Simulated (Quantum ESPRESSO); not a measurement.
# Bands of InPd along high-symmetry lines

InPd, cubic, space group Pm3̄m (No. 221); a = 3.272 Å. The plot shows bands calculated in Quantum ESPRESSO with the PBEsol functional (a plane-wave cutoff of 544 eV and 12 × 12 × 12 k-points). Zero is the Fermi level.

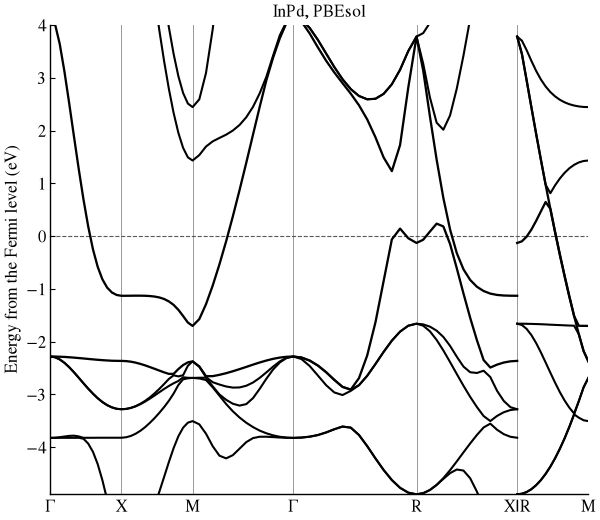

Two bands cross the Fermi level on these lines, so there is no gap. The lowest of them runs from −2.91 eV between Γ and R (about 47 % of the way from Γ) to 0.65 eV between R and M (about 40 % of the way from R). Another, higher up, runs from −1.70 eV at M to 4.16 eV at Γ. The run leaves out spin–orbit coupling, which for In splits and shifts bands noticeably.

Measured cost of this study's runs, whether or not they are used above (Quantum ESPRESSO's pw.x, PBEsol, InPd, 2 atoms, cutoff 544.2 eV), all on 4 MPI ranks of AMD EPYC 9B14 (Zen 4), shared host:

| run | k-mesh | wall time |
| --- | --- | --- |
| SCF | 12×12×12 | 6 s |
| bands at fixed density | – | 4 s |

Each time is that of one step. Some steps read the files of earlier runs, which need not all be listed here.

[This study's Quantum ESPRESSO runs used version 7.5.]
